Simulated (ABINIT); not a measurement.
# MgO (P6_3mc): G0W0 with ABINIT, start to end, part 2 of 3

How does a plane-wave GW calculation on MgO (P6_3mc) run from the first input to the gap?

ABINIT 10.8.3; PBEsol and many-body steps on it, plane waves. Known limits of the many-body steps: not at the basis limit; coarse k mesh.

So far. Step 2 (Ground state): The gap is direct, at Γ.

**3. Bands along the symmetry lines**

Level of this step: DFT, PBEsol, plane waves, norm-conserving pseudopotentials (ABINIT).

The cheap functional maps the bands first; the places of the edges decide which points the dearer methods must see.

File run.abi:

```
acell 3*1.0 Angstrom
rprim 
  3.307786986490 0.000000000027 0.000000000000
  -1.653893493269 2.864627560595 0.000000000000
  0.000000000000 0.000000000000 4.982881670000
ntypat 2
znucl 12 8
natom 4
typat 1 1 2 2
xred 
  0.333333333333 0.666666666667 0.002159740000
  0.666666666667 0.333333333333 0.502159740000
  0.333333333333 0.666666666667 0.402440260000
  0.666666666667 0.333333333333 0.902440260000
pp_dirpath "pseudos"
pseudos "Mg.upf, O.upf"
ecut 38
iscf -2
irdden 1
kptopt 0
nkpt 75
kpt 
  0.00000000 0.00000000 0.00000000
  0.06250000 0.00000000 0.00000000
  0.12500000 0.00000000 0.00000000
  0.18750000 0.00000000 0.00000000
  0.25000000 0.00000000 0.00000000
  0.31250000 0.00000000 0.00000000
  0.37500000 0.00000000 0.00000000
  0.43750000 0.00000000 0.00000000
  0.50000000 0.00000000 0.00000000
  0.47916667 0.04166667 0.00000000
  0.45833333 0.08333333 0.00000000
  0.43750000 0.12500000 0.00000000
  0.41666666 0.16666666 0.00000000
  0.39583333 0.20833333 0.00000000
  0.37500000 0.25000000 0.00000000
  0.35416666 0.29166666 0.00000000
  0.33333333 0.33333333 0.00000000
  0.29166666 0.29166666 0.00000000
  0.25000000 0.25000000 0.00000000
  0.20833333 0.20833333 0.00000000
  0.16666666 0.16666666 0.00000000
  0.12500000 0.12500000 0.00000000
  0.08333333 0.08333333 0.00000000
  0.04166667 0.04166667 0.00000000
  0.00000000 0.00000000 0.00000000
  0.00000000 0.00000000 0.06250000
  0.00000000 0.00000000 0.12500000
  0.00000000 0.00000000 0.18750000
  0.00000000 0.00000000 0.25000000
  0.00000000 0.00000000 0.31250000
  0.00000000 0.00000000 0.37500000
  0.00000000 0.00000000 0.43750000
  0.00000000 0.00000000 0.50000000
  0.06250000 0.00000000 0.50000000
  0.12500000 0.00000000 0.50000000
  0.18750000 0.00000000 0.50000000
  0.25000000 0.00000000 0.50000000
  0.31250000 0.00000000 0.50000000
  0.37500000 0.00000000 0.50000000
  0.43750000 0.00000000 0.50000000
  0.50000000 0.00000000 0.50000000
  0.47916667 0.04166667 0.50000000
  0.45833333 0.08333333 0.50000000
  0.43750000 0.12500000 0.50000000
  0.41666666 0.16666666 0.50000000
  0.39583333 0.20833333 0.50000000
  0.37500000 0.25000000 0.50000000
  0.35416666 0.29166666 0.50000000
  0.33333333 0.33333333 0.50000000
  0.29166666 0.29166666 0.50000000
  0.25000000 0.25000000 0.50000000
  0.20833333 0.20833333 0.50000000
  0.16666666 0.16666666 0.50000000
  0.12500000 0.12500000 0.50000000
  0.08333333 0.08333333 0.50000000
  0.04166667 0.04166667 0.50000000
  0.00000000 0.00000000 0.50000000
  0.50000000 0.00000000 0.50000000
  0.50000000 0.00000000 0.43750000
  0.50000000 0.00000000 0.37500000
  0.50000000 0.00000000 0.31250000
  0.50000000 0.00000000 0.25000000
  0.50000000 0.00000000 0.18750000
  0.50000000 0.00000000 0.12500000
  0.50000000 0.00000000 0.06250000
  0.50000000 -0.00000000 0.00000000
  0.33333333 0.33333333 0.50000000
  0.33333333 0.33333333 0.43750000
  0.33333333 0.33333333 0.37500000
  0.33333333 0.33333333 0.31250000
  0.33333333 0.33333333 0.25000000
  0.33333333 0.33333333 0.18750000
  0.33333333 0.33333333 0.12500000
  0.33333333 0.33333333 0.06250000
  0.33333333 0.33333333 0.00000000
istwfk *1
nband 23
nbdbuf 2
tolwfr 1e-08
nstep 40
prtwf 0
prtvol 0
indata_prefix "in"
outdata_prefix "out"
tmpdata_prefix "tmp"
```

The run is started by

```console
OMP_NUM_THREADS=1 mpirun -n 4 abinit run.abi > log
```

Numbers of over 12 decimals in the logs are rounded to 6 here.

The log of the run:

```text
.Version 10.8.3 of ABINIT. v10.8.2 released Aug 2026.

 Symmetries : space group P6_3 m c (#186); Bravais hP (primitive hexag.)
[... echo of the input left out ...]
== DATASET  1 ==================================================================
-   mpi_nproc: 4, omp_nthreads: 1 (-1 if OMP is not activated)

--- !DatasetInfo
iteration_state: {dtset: 1, }
dimensions: {natom: 4, nkpt: 75, mband: 23, nsppol: 1, nspinor: 1, nspden: 1, mpw: 3594, }
cutoff_energies: {ecut:  38.0, pawecutdg:  -1.0, }
electrons: {nelect:   3.20000000E+01, charge:   0.00000000E+00, occopt:   1.00000000E+00, tsmear:   1.00000000E-02, }

 Real(R)+Recip(G) space primitive vectors, cartesian coordinates (Bohr,Bohr^-1):
 R(1)=  6.2508115  0.0000000  0.0000000  G(1)=  0.1599792  0.0923641  0.0000000
 R(2)= -3.1254057  5.4133615  0.0000000  G(2)=  0.0000000  0.1847281  0.0000000
 R(3)=  0.0000000  0.0000000  9.4162817  G(3)=  0.0000000  0.0000000  0.1061990
 Unit cell volume ucvol=  3.1862722E+02 bohr^3
 Angles (23,13,12)=  9.00000000E+01  9.00000000E+01  1.20000000E+02 degrees

 getcut: wavevector=  0.0000  0.0000  0.0000  ngfft=  36  36  54
         ecut(hartree)=     38.000   => boxcut(ratio)=   2.06660

--- Pseudopotential description ------------------------------------------------
- Mg Generated using ONCVPSP code by D. R. Hamann
- 12.00000  10.00000  180301                  znucl, zion, pspdat
12 -116133 1 -1 1510                          pspcod,pspxc,lmax,lloc,mmax
     nproj     2     2     0
  pspatm : epsatm=    9.18226799
         --- l  ekb(1:nproj) -->
             0    2.230603   -0.826587
             1   -6.503151   -2.501445
 pspatm: atomic psp has been read  and splines computed

- O Generated using ONCVPSP code by D. R. Hamann
-  8.00000   6.00000  180301                  znucl, zion, pspdat
12 -116133 2 -1 936                           pspcod,pspxc,lmax,lloc,mmax
     nproj     2     2     1
  pspatm : epsatm=    6.22910120
         --- l  ekb(1:nproj) -->
             0    6.050032    0.820363
[...]
2   -1.335834
 pspatm: atomic psp has been read  and splines computed

--------------------------------------------------------------------------------

================================================================================
 prteigrs : about to open file out_EIG
 Non-SCF case, kpt    1 (  0.00000  0.00000  0.00000), residuals and eigenvalues=
  6.92E-09  1.60E-09  3.43E-09  8.77E-09  5.67E-09  8.45E-09  2.09E-09  5.26E-09
  1.54E-09  5.93E-09  1.45E-09  3.11E-09  4.94E-09  5.00E-09  6.58E-09  5.94E-09
  2.13E-09  2.88E-09  5.84E-09  4.84E-09  3.97E-09  8.49E-06  3.26E-04
 -2.5454E+00 -2.5452E+00 -1.3339E+00 -1.3320E+00 -1.3317E+00 -1.3317E+00
 -1.3314E+00 -1.3314E+00 -5.1013E-01 -4.7903E-01 -3.8855E-02  5.4033E-02
  5.4033E-02  6.6665E-02  6.6665E-02  8.3006E-02  2.0666E-01  3.9239E-01
  4.5845E-01  5.9763E-01  5.9763E-01  6.6827E-01  6.8428E-01
[...]
4.5188E-01  4.5188E-01  5.6271E-01  5.6271E-01  5.6356E-01
 Non-SCF case, kpt   75 (  0.33333  0.33333  0.00000), residuals and eigenvalues=
[...]
-1.3323E+00 -1.3318E+00 -4.7848E-01 -4.7848E-01 -2.0141E-02  1.0549E-02
  1.0549E-02  3.5105E-02  3.7875E-02  3.7875E-02  3.8208E-01  3.8514E-01
  4.5217E-01  4.5217E-01  5.6203E-01  5.6346E-01  5.6346E-01

--- !ResultsGS
iteration_state: {dtset: 1, }
comment   : Summary of ground state results
lattice_vectors:
- [  6.2508115,   0.0000000,   0.0000000, ]
- [ -3.1254057,   5.4133615,   0.0000000, ]
- [  0.0000000,   0.0000000,   9.4162817, ]
lattice_lengths: [   6.25081,    6.25081,    9.41628, ]
lattice_angles: [ 90.000,  90.000, 120.000, ] # degrees, (23, 13, 12)
lattice_volume:   3.1862722E+02
convergence: {deltae:  0.000E+00, res2:  0.000E+00, residm:  9.914E-09, diffor:  0.000E+00, }
etotal    :  -1.51806572E+02
entropy   :   0.00000000E+00
fermie    :   8.30057598E-02
cartesian_stress_tensor: null
pressure_GPa: null
xred      :
- [  3.3333E-01,   6.6667E-01,   2.1597E-03, Mg]
- [  6.6667E-01,   3.3333E-01,   5.0216E-01, Mg]
- [  3.3333E-01,   6.6667E-01,   4.0244E-01,  O]
- [  6.6667E-01,   3.3333E-01,   9.0244E-01,  O]
cartesian_forces: null
force_length_stats: {min: null, max: null, mean: null, }

 Integrated electronic density in atomic spheres:
 ------------------------------------------------
 Atom  Sphere_radius  Integrated_density
[...]
================================================================================

 ----iterations are completed or convergence reached----

 Mean square residual over all n,k,spin=   40.294E-10; max=  99.135E-10
 reduced coordinates (array xred) for    4 atoms
[...]
0.333333333333      0.666666666667      0.402440260000
       0.666666666667      0.333333333333      0.902440260000

 cartesian coordinates (angstrom) at end:
    1     -1.6e-11     1.909752     0.010762
    2      1.653893     0.954876     2.502203
    3     -1.6e-11     1.909752     2.005312
    4      1.653893     0.954876     4.496753
 length scales=  1.889726125908  1.889726125908  1.889726125908 bohr
              =  1.000000000000  1.000000000000  1.000000000000 angstroms
 prteigrs : about to open file out_EIG
 Eigenvalues (hartree) for nkpt=  75  k points:
 kpt#   1, nband= 23, wtk=  1.00000, kpt=  0.0000  0.0000  0.0000 (reduced coord)
[...]
kpt#   2, nband= 23, wtk=  1.00000, kpt=  0.0625  0.0000  0.0000 (reduced coord)
[...]
kpt#   3, nband= 23, wtk=  1.00000, kpt=  0.1250  0.0000  0.0000 (reduced coord)
[...]
kpt#  74, nband= 23, wtk=  1.00000, kpt=  0.3333  0.3333  0.0625 (reduced coord)
[...]
0.38226    0.38545    0.45188    0.45188    0.56271    0.56271    0.56356
 kpt#  75, nband= 23, wtk=  1.00000, kpt=  0.3333  0.3333  0.0000 (reduced coord)
  -2.54526   -2.54526   -1.33286   -1.33286   -1.33235   -1.33230   -1.33230   -1.33178
  -0.47848   -0.47848   -0.02014    0.01055    0.01055    0.03511    0.03787    0.03787
   0.38208    0.38514    0.45217    0.45217    0.56203    0.56346    0.56346

== END DATASET(S) ==============================================================
================================================================================

 -outvars: echo values of variables after computation  --------
            nband          23
             nkpt          75
          spgroup         186
 [... the other variables as echoed above ...]

 Calculation completed.
```

It took 20 s on 4 MPI ranks of Arm Neoverse V1, shared host; peak memory 0.34 GiB; 81 s of CPU time.

This step gave:

```yaml
gap: 3.365 eV
k_of_the_valence_top: 0, 0, 0
k_of_the_conduction_bottom: 0, 0, 0
least_direct_gap: 3.365 eV
```

The gap is 3.365 eV, as in the run before at this level.

The electronic bands at the labelled points (eV, zero at the top of the highest filled band):

```csv
point,band 13,band 14,band 15,band 16,band 17,band 18,band 19,band 20
Γ,-0.79,-0.44,-0.44,0.00,3.36,8.42,10.22,14.00
M,-1.78,-1.32,-0.84,-0.52,7.62,7.97,9.11,10.66
K,-1.97,-1.30,-1.23,-1.23,8.14,8.22,10.05,10.05
Γ,-0.79,-0.44,-0.44,0.00,3.36,8.42,10.22,14.00
A,-0.62,-0.62,-0.62,-0.62,5.88,5.88,13.10,13.10
L,-0.95,-0.95,-0.73,-0.73,7.24,7.24,10.69,10.69
H,-2.14,-2.14,-0.39,-0.39,8.33,8.33,9.81,9.81
A,-0.62,-0.62,-0.62,-0.62,5.88,5.88,13.10,13.10
jump to L,-0.95,-0.95,-0.73,-0.73,7.24,7.24,10.69,10.69
M,-1.78,-1.32,-0.84,-0.52,7.62,7.97,9.11,10.66
jump to H,-2.14,-2.14,-0.39,-0.39,8.33,8.33,9.81,9.81
K,-1.97,-1.30,-1.23,-1.23,8.14,8.22,10.05,10.05
```

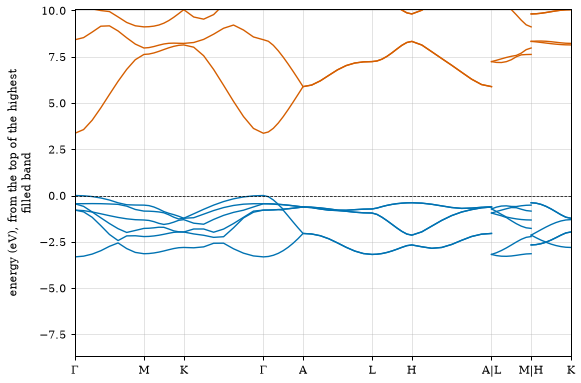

Electronic bands along the path; lines of filled and empty bands in two colours.

**4. Empty states on the mesh, 3×3×2 mesh, 79 bands**

The sums over transitions need many empty states on a uniform mesh; this step solves for them.

File run.abi:

```
acell 3*1.0 Angstrom
rprim 
  3.307786986490 0.000000000027 0.000000000000
  -1.653893493269 2.864627560595 0.000000000000
  0.000000000000 0.000000000000 4.982881670000
ntypat 2
znucl 12 8
natom 4
typat 1 1 2 2
xred 
  0.333333333333 0.666666666667 0.002159740000
  0.666666666667 0.333333333333 0.502159740000
  0.333333333333 0.666666666667 0.402440260000
  0.666666666667 0.333333333333 0.902440260000
pp_dirpath "pseudos"
pseudos "Mg.upf, O.upf"
ecut 38
ngkpt 3 3 2
nshiftk 1
shiftk 0 0 0
kptopt 1
chksymbreak 0
iscf -2
irdden 1
istwfk *1
nband 79
nbdbuf 6
tolwfr 1e-09
nstep 60
prtvol 0
indata_prefix "in"
outdata_prefix "out"
tmpdata_prefix "tmp"
```

The log of the run:

```text
.Version 10.8.3 of ABINIT. v10.8.2 released Aug 2026.

 Symmetries : space group P6_3 m c (#186); Bravais hP (primitive hexag.)
[... echo of the input left out ...]
== DATASET  1 ==================================================================
-   mpi_nproc: 4, omp_nthreads: 1 (-1 if OMP is not activated)

--- !DatasetInfo
iteration_state: {dtset: 1, }
dimensions: {natom: 4, nkpt: 6, mband: 79, nsppol: 1, nspinor: 1, nspden: 1, mpw: 3588, }
cutoff_energies: {ecut:  38.0, pawecutdg:  -1.0, }
electrons: {nelect:   3.20000000E+01, charge:   0.00000000E+00, occopt:   1.00000000E+00, tsmear:   1.00000000E-02, }

 Real(R)+Recip(G) space primitive vectors, cartesian coordinates (Bohr,Bohr^-1):
 R(1)=  6.2508115  0.0000000  0.0000000  G(1)=  0.1599792  0.0923641  0.0000000
 R(2)= -3.1254057  5.4133615  0.0000000  G(2)=  0.0000000  0.1847281  0.0000000
 R(3)=  0.0000000  0.0000000  9.4162817  G(3)=  0.0000000  0.0000000  0.1061990
 Unit cell volume ucvol=  3.1862722E+02 bohr^3
 Angles (23,13,12)=  9.00000000E+01  9.00000000E+01  1.20000000E+02 degrees

 getcut: wavevector=  0.0000  0.0000  0.0000  ngfft=  36  36  54
         ecut(hartree)=     38.000   => boxcut(ratio)=   2.06660

--- Pseudopotential description ------------------------------------------------
- Mg Generated using ONCVPSP code by D. R. Hamann
- 12.00000  10.00000  180301                  znucl, zion, pspdat
12 -116133 1 -1 1510                          pspcod,pspxc,lmax,lloc,mmax
     nproj     2     2     0
  pspatm : epsatm=    9.18226799
         --- l  ekb(1:nproj) -->
             0    2.230603   -0.826587
             1   -6.503151   -2.501445
 pspatm: atomic psp has been read  and splines computed

- O Generated using ONCVPSP code by D. R. Hamann
-  8.00000   6.00000  180301                  znucl, zion, pspdat
12 -116133 2 -1 936                           pspcod,pspxc,lmax,lloc,mmax
     nproj     2     2     1
  pspatm : epsatm=    6.22910120
         --- l  ekb(1:nproj) -->
             0    6.050032    0.820363
[...]
2   -1.335834
 pspatm: atomic psp has been read  and splines computed

--------------------------------------------------------------------------------

================================================================================
 prteigrs : about to open file out_EIG
 Non-SCF case, kpt    1 (  0.00000  0.00000  0.00000), residuals and eigenvalues=
  2.99E-10  3.66E-10  3.69E-10  5.53E-10  2.17E-10  5.13E-10  2.28E-10  3.75E-10
  2.06E-10  1.74E-10  2.11E-10  2.56E-10  2.77E-10  2.01E-10  1.33E-10  1.91E-10
  8.98E-10  1.23E-10  1.91E-10  8.10E-11  8.29E-11  2.00E-10  5.96E-10  4.29E-10
[...]
7.58E-10  8.26E-10  8.57E-08  2.49E-06  4.91E-05  3.02E-05  6.60E-05
 -2.5454E+00 -2.5452E+00 -1.3339E+00 -1.3320E+00 -1.3317E+00 -1.3317E+00
 -1.3314E+00 -1.3314E+00 -5.1013E-01 -4.7903E-01 -3.8855E-02  5.4033E-02
  5.4033E-02  6.6665E-02  6.6665E-02  8.3006E-02  2.0666E-01  3.9239E-01
[...]
2.2182E+00  2.2182E+00  2.2537E+00  2.3427E+00  2.3552E+00  2.3552E+00
  2.3830E+00  2.3830E+00  2.4068E+00  2.4461E+00  2.4462E+00  2.4544E+00
  2.4645E+00
 prteigrs : prtvol=0 or 1, do not print more k-points.

--- !ResultsGS
iteration_state: {dtset: 1, }
comment   : Summary of ground state results
lattice_vectors:
- [  6.2508115,   0.0000000,   0.0000000, ]
- [ -3.1254057,   5.4133615,   0.0000000, ]
- [  0.0000000,   0.0000000,   9.4162817, ]
lattice_lengths: [   6.25081,    6.25081,    9.41628, ]
lattice_angles: [ 90.000,  90.000, 120.000, ] # degrees, (23, 13, 12)
lattice_volume:   3.1862722E+02
convergence: {deltae:  0.000E+00, res2:  0.000E+00, residm:  9.905E-10, diffor:  0.000E+00, }
etotal    :  -1.51806572E+02
entropy   :   0.00000000E+00
fermie    :   8.30057598E-02
cartesian_stress_tensor: null
pressure_GPa: null
xred      :
- [  3.3333E-01,   6.6667E-01,   2.1597E-03, Mg]
- [  6.6667E-01,   3.3333E-01,   5.0216E-01, Mg]
- [  3.3333E-01,   6.6667E-01,   4.0244E-01,  O]
- [  6.6667E-01,   3.3333E-01,   9.0244E-01,  O]
cartesian_forces: null
force_length_stats: {min: null, max: null, mean: null, }

 Integrated electronic density in atomic spheres:
 ------------------------------------------------
 Atom  Sphere_radius  Integrated_density
[...]
================================================================================

 ----iterations are completed or convergence reached----

 Mean square residual over all n,k,spin=   39.009E-11; max=  99.054E-11
 reduced coordinates (array xred) for    4 atoms
[...]
0.333333333333      0.666666666667      0.402440260000
       0.666666666667      0.333333333333      0.902440260000

 cartesian coordinates (angstrom) at end:
    1     -1.6e-11     1.909752     0.010762
    2      1.653893     0.954876     2.502203
    3     -1.6e-11     1.909752     2.005312
    4      1.653893     0.954876     4.496753
 length scales=  1.889726125908  1.889726125908  1.889726125908 bohr
              =  1.000000000000  1.000000000000  1.000000000000 angstroms
 prteigrs : about to open file out_EIG
 Eigenvalues (hartree) for nkpt=   6  k points:
 kpt#   1, nband= 79, wtk=  0.05556, kpt=  0.0000  0.0000  0.0000 (reduced coord)
[...]
1.97660    2.00321    2.05915    2.05915    2.07488    2.07488    2.10377    2.10377
   2.13014    2.19403    2.21817    2.21817    2.25368    2.34272    2.35524    2.35524
   2.38301    2.38301    2.40675    2.44609    2.44625    2.45442    2.46449
 prteigrs : prtvol=0 or 1, do not print more k-points.

== END DATASET(S) ==============================================================
================================================================================

 -outvars: echo values of variables after computation  --------
            nband          79
             nkpt           6
          spgroup         186
 [... the other variables as echoed above ...]

 Calculation completed.
```

Wall time 13 s (4 MPI ranks); peak memory 0.28 GiB.

Numbers from this step:

* gap: 3.365 eV
* k of the valence top: 0, 0, 0
* k of the conduction bottom: 0, 0, 0
* least direct gap: 3.365 eV
* k points computed: 6
* lowest point of the top converged band, above the valence top: 59.8659 eV

On this mesh the gap is 3.365 eV.

(Continued in part 3 of 3.)

[Paths, hosts, dates, memory and timing lines, banners, echoed tables and standing remarks are left out of the program output.]

[Logs are printed without paths, hosts, clocks, repeated set-up lines and the standing remarks that a program may print on its own settings, such as how far it seeks lower states.]

[Runs of the session that timed out or met a known fault of the program may be left out.]

[Hosts, paths, dates, database ids (printed as entryN), source tags and the programs' standing remarks are cut or masked in the printed files.]

[G0W0 gaps are taken among the corrected bands and points alone; a level outside them can change the order at an edge.]

[Where the unnamed code stands beside ABINIT at settings called matched, ABINIT's density can come from a denser mesh and the files from another edition; pairs whose starting gaps differed by over 0.03 eV were left out, so agreement reads better than it is.]
